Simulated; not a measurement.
# NHS (triplet): PBE, BLYP, r2SCAN, B97M-V, PBE0, B3LYP over vertical spin and charge gaps, def2-QZVPP

Aim: run NHS (triplet) with these functionals over vertical spin and charge gaps, and hold them against the top wave-function level at the same points.

Program: an electronic-structure code, Gaussian basis. Level of theory: def2-QZVPP, all electrons in the functionals. These are calculated values, not measurements.

The runs, in order: PBE, BLYP, r2SCAN, B97M-V, PBE0, B3LYP, at charge 0, triplet; charge 0, singlet; charge 0, quintet; charge 1, doublet; charge 1, quartet.

2 further runs of the same task are left out: 2 set aside as unsound or not needed.

## (1) What is computed

The geometry is a PBE0/def2-TZVP stationary point (not a proven minimum).

3 atoms, charge 0, spin multiplicity 3.

Atoms are counted from 1 here; the program's logs count them from 0.

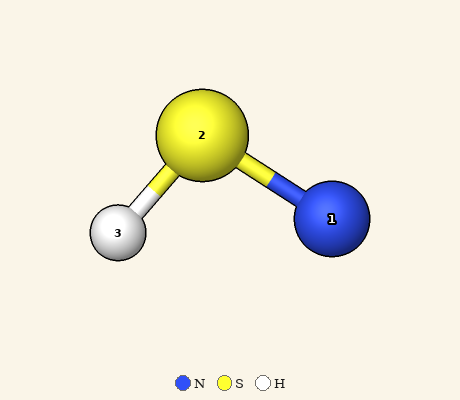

The structure; nitrogen blue, sulfur yellow, hydrogen white; atoms are numbered from 1 in the order of the file.

No dispersion term is added; B97M-V holds VV10 nonlocal correlation. B3LYP takes the VWN-RPA correlation.

The geometry shown and the zero of energy belong to the point charge 0, triplet. The yardstick, UCCSD(T), and other wave-function levels (R restricted, U unrestricted, valence and pair active spaces) come from earlier runs.

## (2) PBE, charge 0, triplet

File in.yaml:

```yaml
crystal:
  periodic: [false, false, false]
  atoms:
    - {symbol: N, position_ang: [0.000000, 0.057746, 1.144666]}
    - {symbol: S, position_ang: [0.000000, -0.064782, -0.475896]}
    - {symbol: H, position_ang: [0.000000, 1.258410, -0.767310]}
basis:
  gaussian: {orbitals: "def2-QZVPP.json"}
magnetization: {spin_polarized: true, initial_magnetization: 2}
hamiltonian: {xc: {name: PBE}}
output: {orbitals: {seedname: orbitals}}
```

Launch:

```console
$ dft run in.yaml --threads 1 --pin off --events-out ev --progress --plain --max-ram 2393MiB
```

Standard output (excerpt; [...] marks lines left out):

```text
Functional definition: PBE
  name "PBE"
  cite "Perdew, Burke & Ernzerhof, Phys. Rev. Lett. 77, 3865 (1996) doi:10.1103/PhysRevLett.77.3865"
  parent pbe
[...]
561 factors; their error is unknown
[...]
mean field -12333.64721463 eV, -453.2531750912 hartree, gradient 2.1e-5 eV, S^2 2.007472; 0 other end points of the search recorded, 0 dependent functions left out
reference -12333.64724755 eV, -453.2531763012 hartree; 13, 11 occupied and 144, 146 virtual orbitals, 561 factors
Total energy: -12333.64724755 eV, -453.2531763012 hartree
```

It took 4.3 s on 1 thread of Arm Neoverse N1, shared host.

From the report: ⟨S²⟩ of the determinant 2.007 (pure triplet: 2.00).

## (3) PBE, charge 0, singlet

Edit in.yaml of step 2 so:

```diff
@@ -8,3 +8,3 @@
   gaussian: {orbitals: "def2-QZVPP.json"}
-magnetization: {spin_polarized: true, initial_magnetization: 2}
+magnetization: {spin_polarized: true, initial_magnetization: 0}
 hamiltonian: {xc: {name: PBE}}
```

Same command.

Standard output (excerpt; [...] marks lines left out):

```text
Functional definition: PBE
  name "PBE"
  cite "Perdew, Burke & Ernzerhof, Phys. Rev. Lett. 77, 3865 (1996) doi:10.1103/PhysRevLett.77.3865"
  parent pbe
[...]
561 factors; their error is unknown
[...]
mean field -12333.72955851 eV, -453.2562011730 hartree, gradient 1.2e-5 eV, S^2 0.594053; 10 other end points of the search recorded, 0 dependent functions left out
reference -12333.72959034 eV, -453.2562023427 hartree; 12, 12 occupied and 145, 145 virtual orbitals, 561 factors
Total energy: -12333.72959034 eV, -453.2562023427 hartree
```

Run time: 21 s. Hardware: 1 thread of Arm Neoverse N1, shared host; peak memory 0.25 GiB.

From the report: ⟨S²⟩ of the determinant 0.594 (pure singlet: 0.00). The determinant is far from a pure spin state, so its energy mixes those of several spin states (harmless only where they are near-degenerate, as at dissociation).

From charge 0, triplet: -1.9 kcal/mol.

## (4) PBE, charge 0, quintet

Edit in.yaml of step 3 so:

```diff
@@ -8,3 +8,3 @@
   gaussian: {orbitals: "def2-QZVPP.json"}
-magnetization: {spin_polarized: true, initial_magnetization: 0}
+magnetization: {spin_polarized: true, initial_magnetization: 4}
 hamiltonian: {xc: {name: PBE}}
```

The command is unchanged.

Standard output (excerpt; [...] marks lines left out):

```text
Functional definition: PBE
  name "PBE"
  cite "Perdew, Burke & Ernzerhof, Phys. Rev. Lett. 77, 3865 (1996) doi:10.1103/PhysRevLett.77.3865"
  parent pbe
[...]
561 factors; their error is unknown
[...]
mean field -12327.20510117 eV, -453.0164317882 hartree, gradient 9.3e-6 eV, S^2 6.006971; 6 other end points of the search recorded, 0 dependent functions left out
reference -12327.20513687 eV, -453.0164331002 hartree; 14, 10 occupied and 143, 147 virtual orbitals, 561 factors
Total energy: -12327.20513687 eV, -453.0164331002 hartree
```

Run time: 21 s. Hardware: 1 thread of Arm Neoverse N1, shared host; peak memory 0.26 GiB.

From the report: ⟨S²⟩ of the determinant 6.007 (pure quintet: 6.00).

From charge 0, triplet: +148.6 kcal/mol.

## (5) PBE, charge 1, doublet

Edit in.yaml of step 4 so:

```diff
@@ -8,3 +8,4 @@
   gaussian: {orbitals: "def2-QZVPP.json"}
-magnetization: {spin_polarized: true, initial_magnetization: 4}
+total_charge: 1
+magnetization: {spin_polarized: true, initial_magnetization: 1}
 hamiltonian: {xc: {name: PBE}}
```

The command is unchanged.

Standard output (excerpt; [...] marks lines left out):

```text
Functional definition: PBE
  name "PBE"
  cite "Perdew, Burke & Ernzerhof, Phys. Rev. Lett. 77, 3865 (1996) doi:10.1103/PhysRevLett.77.3865"
  parent pbe
[...]
561 factors; their error is unknown
[...]
mean field -12324.33022668 eV, -452.9107820994 hartree, gradient 3.8e-5 eV, S^2 0.773110; 0 other end points of the search recorded, 0 dependent functions left out
reference -12324.33025765 eV, -452.9107832374 hartree; 12, 11 occupied and 145, 146 virtual orbitals, 561 factors
Total energy: -12324.33025765 eV, -452.9107832374 hartree
```

It took 4.5 s on 1 thread of Arm Neoverse N1, shared host.

From the report: ⟨S²⟩ of the determinant 0.773 (pure doublet: 0.75).

From charge 0, triplet: +214.9 kcal/mol.

## (6) PBE, charge 1, quartet

Edit in.yaml of step 5 so:

```diff
@@ -9,3 +9,3 @@
 total_charge: 1
-magnetization: {spin_polarized: true, initial_magnetization: 1}
+magnetization: {spin_polarized: true, initial_magnetization: 3}
 hamiltonian: {xc: {name: PBE}}
```

Same command.

Standard output (excerpt; [...] marks lines left out):

```text
Functional definition: PBE
  name "PBE"
  cite "Perdew, Burke & Ernzerhof, Phys. Rev. Lett. 77, 3865 (1996) doi:10.1103/PhysRevLett.77.3865"
  parent pbe
[...]
561 factors; their error is unknown
[...]
mean field -12321.55497571 eV, -452.8087935076 hartree, gradient 3.7e-6 eV, S^2 3.759028; 4 other end points of the search recorded, 0 dependent functions left out
reference -12321.55500802 eV, -452.8087946950 hartree; 13, 10 occupied and 144, 147 virtual orbitals, 561 factors
Total energy: -12321.55500802 eV, -452.8087946950 hartree
```

It took 12 s on 1 thread of Arm Neoverse N1, shared host.

From the report: ⟨S²⟩ of the determinant 3.759 (pure quartet: 3.75).

From charge 0, triplet: +278.9 kcal/mol.

## (7) BLYP, charge 0, triplet

Edit in.yaml of step 6 so:

```diff
@@ -8,5 +8,3 @@
   gaussian: {orbitals: "def2-QZVPP.json"}
-total_charge: 1
-magnetization: {spin_polarized: true, initial_magnetization: 3}
-hamiltonian: {xc: {name: PBE}}
-output: {orbitals: {seedname: orbitals}}
+magnetization: {spin_polarized: true, initial_magnetization: 2}
+hamiltonian: {xc: {name: BLYP}}
```

Launched as before.

Standard output (excerpt; [...] marks lines left out):

```text
Functional definition: BLYP
  name "BLYP"
  cite "Becke, Phys. Rev. A 38, 3098 (1988) doi:10.1103/PhysRevA.38.3098"
  cite "Lee, Yang & Parr, Phys. Rev. B 37, 785 (1988) doi:10.1103/PhysRevB.37.785"
[...]
561 factors; their error is unknown
[...]
mean field -12339.80692246 eV, -453.4795401788 hartree, gradient 1.5e-5 eV, S^2 2.007454; 0 other end points of the search recorded, 0 dependent functions left out
reference -12339.80719034 eV, -453.4795500234 hartree; 13, 11 occupied and 144, 146 virtual orbitals, 561 factors
Total energy: -12339.80719034 eV, -453.4795500234 hartree
```

Wall time 4.2 s (1 thread of Arm Neoverse N1, shared host).

From the report: ⟨S²⟩ of the determinant 2.007 (pure triplet: 2.00).

## (8) BLYP, charge 0, singlet

Edit in.yaml of step 7 so:

```diff
@@ -8,3 +8,3 @@
   gaussian: {orbitals: "def2-QZVPP.json"}
-magnetization: {spin_polarized: true, initial_magnetization: 2}
+magnetization: {spin_polarized: true, initial_magnetization: 0}
 hamiltonian: {xc: {name: BLYP}}
```

Launched as before.

Standard output (excerpt; [...] marks lines left out):

```text
Functional definition: BLYP
  name "BLYP"
  cite "Becke, Phys. Rev. A 38, 3098 (1988) doi:10.1103/PhysRevA.38.3098"
  cite "Lee, Yang & Parr, Phys. Rev. B 37, 785 (1988) doi:10.1103/PhysRevB.37.785"
[...]
561 factors; their error is unknown
[...]
mean field -12339.93098478 eV, -453.4840993850 hartree, gradient 3.0e-5 eV, S^2 0.555710; 10 other end points of the search recorded, 0 dependent functions left out
reference -12339.93124634 eV, -453.4841089973 hartree; 12, 12 occupied and 145, 145 virtual orbitals, 561 factors
Total energy: -12339.93124634 eV, -453.4841089973 hartree
```

It took 20 s on 1 thread of Arm Neoverse N1, shared host.

From the report: ⟨S²⟩ of the determinant 0.556 (pure singlet: 0.00). The determinant is far from a pure spin state, so its energy mixes those of several spin states (harmless only where they are near-degenerate, as at dissociation).

From charge 0, triplet: -2.9 kcal/mol.

## (9) BLYP, charge 0, quintet

Edit in.yaml of step 8 so:

```diff
@@ -8,3 +8,3 @@
   gaussian: {orbitals: "def2-QZVPP.json"}
-magnetization: {spin_polarized: true, initial_magnetization: 0}
+magnetization: {spin_polarized: true, initial_magnetization: 4}
 hamiltonian: {xc: {name: BLYP}}
```

Launched as before.

Standard output (excerpt; [...] marks lines left out):

```text
Functional definition: BLYP
  name "BLYP"
  cite "Becke, Phys. Rev. A 38, 3098 (1988) doi:10.1103/PhysRevA.38.3098"
  cite "Lee, Yang & Parr, Phys. Rev. B 37, 785 (1988) doi:10.1103/PhysRevB.37.785"
[...]
561 factors; their error is unknown
[...]
mean field -12333.29179219 eV, -453.2401135575 hartree, gradient 8.3e-6 eV, S^2 6.006464; 6 other end points of the search recorded, 0 dependent functions left out
reference -12333.29206361 eV, -453.2401235319 hartree; 14, 10 occupied and 143, 147 virtual orbitals, 561 factors
Total energy: -12333.29206361 eV, -453.2401235319 hartree
```

Run time: 21 s. Hardware: 1 thread of Arm Neoverse N1, shared host; peak memory 0.26 GiB.

From the report: ⟨S²⟩ of the determinant 6.006 (pure quintet: 6.00).

From charge 0, triplet: +150.2 kcal/mol.

## (10) BLYP, charge 1, doublet

Edit in.yaml of step 9 so:

```diff
@@ -8,3 +8,4 @@
   gaussian: {orbitals: "def2-QZVPP.json"}
-magnetization: {spin_polarized: true, initial_magnetization: 4}
+total_charge: 1
+magnetization: {spin_polarized: true, initial_magnetization: 1}
 hamiltonian: {xc: {name: BLYP}}
```

Launched as before.

Standard output (excerpt; [...] marks lines left out):

```text
Functional definition: BLYP
  name "BLYP"
  cite "Becke, Phys. Rev. A 38, 3098 (1988) doi:10.1103/PhysRevA.38.3098"
  cite "Lee, Yang & Parr, Phys. Rev. B 37, 785 (1988) doi:10.1103/PhysRevB.37.785"
[...]
561 factors; their error is unknown
[...]
mean field -12330.63288644 eV, -453.1424005736 hartree, gradient 3.3e-5 eV, S^2 0.770079; 0 other end points of the search recorded, 0 dependent functions left out
reference -12330.63313036 eV, -453.1424095373 hartree; 12, 11 occupied and 145, 146 virtual orbitals, 561 factors
Total energy: -12330.63313036 eV, -453.1424095373 hartree
```

Run time: 4.8 s. Hardware: 1 thread of Arm Neoverse N1, shared host.

From the report: ⟨S²⟩ of the determinant 0.770 (pure doublet: 0.75).

From charge 0, triplet: +211.6 kcal/mol.

## (11) BLYP, charge 1, quartet

Edit in.yaml of step 10 so:

```diff
@@ -9,3 +9,3 @@
 total_charge: 1
-magnetization: {spin_polarized: true, initial_magnetization: 1}
+magnetization: {spin_polarized: true, initial_magnetization: 3}
 hamiltonian: {xc: {name: BLYP}}
```

Launched as before.

Standard output (excerpt; [...] marks lines left out):

```text
Functional definition: BLYP
  name "BLYP"
  cite "Becke, Phys. Rev. A 38, 3098 (1988) doi:10.1103/PhysRevA.38.3098"
  cite "Lee, Yang & Parr, Phys. Rev. B 37, 785 (1988) doi:10.1103/PhysRevB.37.785"
[...]
561 factors; their error is unknown
[...]
mean field -12327.78151340 eV, -453.0376145470 hartree, gradient 7.2e-6 eV, S^2 3.757947; 4 other end points of the search recorded, 0 dependent functions left out
reference -12327.78175438 eV, -453.0376234029 hartree; 13, 10 occupied and 144, 147 virtual orbitals, 561 factors
Total energy: -12327.78175438 eV, -453.0376234029 hartree
```

Wall time 14 s (1 thread of Arm Neoverse N1, shared host); peak memory 0.25 GiB.

From the report: ⟨S²⟩ of the determinant 3.758 (pure quartet: 3.75).

From charge 0, triplet: +277.3 kcal/mol.

## (12) r2SCAN, charge 0, triplet

Edit in.yaml of step 11 so:

```diff
@@ -8,4 +8,3 @@
   gaussian: {orbitals: "def2-QZVPP.json"}
-total_charge: 1
-magnetization: {spin_polarized: true, initial_magnetization: 3}
-hamiltonian: {xc: {name: BLYP}}
+magnetization: {spin_polarized: true, initial_magnetization: 2}
+hamiltonian: {xc: {name: r2SCAN}}
```

Launched as before.

Standard output (excerpt; [...] marks lines left out):

```text
Functional definition: r2SCAN
  name "r2SCAN"
  cite "Furness, Kaplan, Ning, Perdew & Sun, J. Phys. Chem. Lett. 11, 8208 (2020) doi:10.1021/acs.jpclett.0c02405"
  cite "Furness, Kaplan, Ning, Perdew & Sun, J. Phys. Chem. Lett. 11, 9248 (2020) doi:10.1021/acs.jpclett.0c03077"
  parent r2scan
[...]
561 factors; their error is unknown
[...]
mean field -12338.48730869 eV, -453.4310452672 hartree, gradient 7.9e-5 eV, S^2 2.016375; 0 other end points of the search recorded, 0 dependent functions left out
reference -12338.48731972 eV, -453.4310456727 hartree; 13, 11 occupied and 144, 146 virtual orbitals, 561 factors
Total energy: -12338.48731972 eV, -453.4310456727 hartree
```

Wall time 9 s (1 thread of Arm Neoverse N1, shared host).

From the report: ⟨S²⟩ of the determinant 2.016 (pure triplet: 2.00).

## (13) r2SCAN, charge 0, singlet

Edit in.yaml of step 12 so:

```diff
@@ -8,3 +8,3 @@
   gaussian: {orbitals: "def2-QZVPP.json"}
-magnetization: {spin_polarized: true, initial_magnetization: 2}
+magnetization: {spin_polarized: true, initial_magnetization: 0}
 hamiltonian: {xc: {name: r2SCAN}}
```

Same command.

Standard output (excerpt; [...] marks lines left out):

```text
Functional definition: r2SCAN
  name "r2SCAN"
  cite "Furness, Kaplan, Ning, Perdew & Sun, J. Phys. Chem. Lett. 11, 8208 (2020) doi:10.1021/acs.jpclett.0c02405"
  cite "Furness, Kaplan, Ning, Perdew & Sun, J. Phys. Chem. Lett. 11, 9248 (2020) doi:10.1021/acs.jpclett.0c03077"
  parent r2scan
[...]
561 factors; their error is unknown
[...]
mean field -12338.42171931 eV, -453.4286349019 hartree, gradient 1.0e-5 eV, S^2 0.740858; 9 other end points of the search recorded, 0 dependent functions left out
reference -12338.42173036 eV, -453.4286353082 hartree; 12, 12 occupied and 145, 145 virtual orbitals, 561 factors
Total energy: -12338.42173036 eV, -453.4286353082 hartree
```

Run time: 66 s. Hardware: 1 thread of Arm Neoverse N1, shared host; peak memory 0.28 GiB.

From the report: ⟨S²⟩ of the determinant 0.741 (pure singlet: 0.00). The determinant is far from a pure spin state, so its energy mixes those of several spin states (harmless only where they are near-degenerate, as at dissociation).

From charge 0, triplet: +1.5 kcal/mol.

## (14) r2SCAN, charge 0, quintet

Edit in.yaml of step 13 so:

```diff
@@ -8,3 +8,3 @@
   gaussian: {orbitals: "def2-QZVPP.json"}
-magnetization: {spin_polarized: true, initial_magnetization: 0}
+magnetization: {spin_polarized: true, initial_magnetization: 4}
 hamiltonian: {xc: {name: r2SCAN}}
```

Launched as before.

Standard output (excerpt; [...] marks lines left out):

```text
Functional definition: r2SCAN
  name "r2SCAN"
  cite "Furness, Kaplan, Ning, Perdew & Sun, J. Phys. Chem. Lett. 11, 8208 (2020) doi:10.1021/acs.jpclett.0c02405"
  cite "Furness, Kaplan, Ning, Perdew & Sun, J. Phys. Chem. Lett. 11, 9248 (2020) doi:10.1021/acs.jpclett.0c03077"
  parent r2scan
[...]
561 factors; their error is unknown
[...]
mean field -12332.10499285 eV, -453.1964994863 hartree, gradient 4.6e-6 eV, S^2 6.015106; 8 other end points of the search recorded, 0 dependent functions left out
reference -12332.10500507 eV, -453.1964999354 hartree; 14, 10 occupied and 143, 147 virtual orbitals, 561 factors
Total energy: -12332.10500507 eV, -453.1964999354 hartree
```

It took 42 s on 1 thread of Arm Neoverse N1, shared host; peak memory 0.3 GiB.

From the report: ⟨S²⟩ of the determinant 6.015 (pure quintet: 6.00).

From charge 0, triplet: +147.2 kcal/mol.

## (15) r2SCAN, charge 1, doublet

Edit in.yaml of step 14 so:

```diff
@@ -8,3 +8,4 @@
   gaussian: {orbitals: "def2-QZVPP.json"}
-magnetization: {spin_polarized: true, initial_magnetization: 4}
+total_charge: 1
+magnetization: {spin_polarized: true, initial_magnetization: 1}
 hamiltonian: {xc: {name: r2SCAN}}
```

Same command.

Standard output (excerpt; [...] marks lines left out):

```text
Functional definition: r2SCAN
  name "r2SCAN"
  cite "Furness, Kaplan, Ning, Perdew & Sun, J. Phys. Chem. Lett. 11, 8208 (2020) doi:10.1021/acs.jpclett.0c02405"
  cite "Furness, Kaplan, Ning, Perdew & Sun, J. Phys. Chem. Lett. 11, 9248 (2020) doi:10.1021/acs.jpclett.0c03077"
  parent r2scan
[...]
561 factors; their error is unknown
[...]
mean field -12328.93674705 eV, -453.0800686006 hartree, gradient 1.9e-5 eV, S^2 0.820822; 2 other end points of the search recorded, 0 dependent functions left out
reference -12328.93675752 eV, -453.0800689854 hartree; 12, 11 occupied and 145, 146 virtual orbitals, 561 factors
Total energy: -12328.93675752 eV, -453.0800689854 hartree
```

Run time: 14 s. Hardware: 1 thread of Arm Neoverse N1, shared host.

From the report: ⟨S²⟩ of the determinant 0.821 (pure doublet: 0.75).

From charge 0, triplet: +220.2 kcal/mol.

## (16) r2SCAN, charge 1, quartet

Edit in.yaml of step 15 so:

```diff
@@ -9,3 +9,3 @@
 total_charge: 1
-magnetization: {spin_polarized: true, initial_magnetization: 1}
+magnetization: {spin_polarized: true, initial_magnetization: 3}
 hamiltonian: {xc: {name: r2SCAN}}
```

Launched as before.

Standard output (excerpt; [...] marks lines left out):

```text
Functional definition: r2SCAN
  name "r2SCAN"
  cite "Furness, Kaplan, Ning, Perdew & Sun, J. Phys. Chem. Lett. 11, 8208 (2020) doi:10.1021/acs.jpclett.0c02405"
  cite "Furness, Kaplan, Ning, Perdew & Sun, J. Phys. Chem. Lett. 11, 9248 (2020) doi:10.1021/acs.jpclett.0c03077"
  parent r2scan
[...]
561 factors; their error is unknown
[...]
mean field -12326.51988039 eV, -452.9912503891 hartree, gradient 1.1e-5 eV, S^2 3.768985; 4 other end points of the search recorded, 0 dependent functions left out
reference -12326.51989125 eV, -452.9912507883 hartree; 13, 10 occupied and 144, 147 virtual orbitals, 561 factors
Total energy: -12326.51989125 eV, -452.9912507883 hartree
```

Wall time 29 s (1 thread of Arm Neoverse N1, shared host); peak memory 0.28 GiB.

From the report: ⟨S²⟩ of the determinant 3.769 (pure quartet: 3.75).

From charge 0, triplet: +276.0 kcal/mol.

## (17) B97M-V, charge 0, triplet

Edit in.yaml of step 16 so:

```diff
@@ -8,4 +8,3 @@
   gaussian: {orbitals: "def2-QZVPP.json"}
-total_charge: 1
-magnetization: {spin_polarized: true, initial_magnetization: 3}
-hamiltonian: {xc: {name: r2SCAN}}
+magnetization: {spin_polarized: true, initial_magnetization: 2}
+hamiltonian: {xc: {name: B97M-V}}
```

Same command.

Standard output (excerpt; [...] marks lines left out):

```text
Functional definition: B97M-V
  name "B97M-V"
  cite "Mardirossian & Head-Gordon, J. Chem. Phys. 142, 074111 (2015) doi:10.1063/1.4907719"
  cite "Becke, J. Chem. Phys. 107, 8554 (1997) doi:10.1063/1.475007"
  cite "Vydrov & Van Voorhis, J. Chem. Phys. 133, 244103 (2010) doi:10.1063/1.3521275"
  # Of w^i u^j: cxij and so on, Table III.
[...]
  gx(w, u) = cx00 + cx01*u + cx02*u^2 + (cx10 + cx11*u)*w
[...]
  gos(w, u) = cos00 + cos01*u + cos03*u^3 + cos10*w + cos32*w^3*u^2
[...]
      + integral(e_c_pw_mod_opposite_spin*gos(b97_w_opposite, b97_u_opposite)) + vv10(b, c)
561 factors; their error is unknown
[...]
mean field -12336.81900253 eV, -453.3697361466 hartree, gradient 5.8e-5 eV, S^2 2.012759; 0 other end points of the search recorded, 0 dependent functions left out
reference -12336.81904726 eV, -453.3697377904 hartree; 13, 11 occupied and 144, 146 virtual orbitals, 561 factors
Total energy: -12336.81904726 eV, -453.3697377904 hartree
```

Run time: 15 s. Hardware: 1 thread of Arm Neoverse N1, shared host; peak memory 0.27 GiB.

From the report: ⟨S²⟩ of the determinant 2.013 (pure triplet: 2.00).

## (18) B97M-V, charge 0, singlet

Edit in.yaml of step 17 so:

```diff
@@ -8,3 +8,3 @@
   gaussian: {orbitals: "def2-QZVPP.json"}
-magnetization: {spin_polarized: true, initial_magnetization: 2}
+magnetization: {spin_polarized: true, initial_magnetization: 0}
 hamiltonian: {xc: {name: B97M-V}}
```

Same command.

Standard output (excerpt; [...] marks lines left out):

```text
Functional definition: B97M-V
  name "B97M-V"
  cite "Mardirossian & Head-Gordon, J. Chem. Phys. 142, 074111 (2015) doi:10.1063/1.4907719"
  cite "Becke, J. Chem. Phys. 107, 8554 (1997) doi:10.1063/1.475007"
  cite "Vydrov & Van Voorhis, J. Chem. Phys. 133, 244103 (2010) doi:10.1063/1.3521275"
  # Of w^i u^j: cxij and so on, Table III.
[...]
  gx(w, u) = cx00 + cx01*u + cx02*u^2 + (cx10 + cx11*u)*w
[...]
  gos(w, u) = cos00 + cos01*u + cos03*u^3 + cos10*w + cos32*w^3*u^2
[...]
      + integral(e_c_pw_mod_opposite_spin*gos(b97_w_opposite, b97_u_opposite)) + vv10(b, c)
561 factors; their error is unknown
[...]
mean field -12336.77427712 eV, -453.3680925181 hartree, gradient 1.5e-5 eV, S^2 0.559049; 7 other end points of the search recorded, 0 dependent functions left out
reference -12336.77432213 eV, -453.3680941721 hartree; 12, 12 occupied and 145, 145 virtual orbitals, 561 factors
Total energy: -12336.77432213 eV, -453.3680941721 hartree
```

Run time: 70 s. Hardware: 1 thread of Arm Neoverse N1, shared host; peak memory 0.29 GiB.

From the report: ⟨S²⟩ of the determinant 0.559 (pure singlet: 0.00). The determinant is far from a pure spin state, so its energy mixes those of several spin states (harmless only where they are near-degenerate, as at dissociation).

From charge 0, triplet: +1.0 kcal/mol.

(Continued in part 2 of 2.)
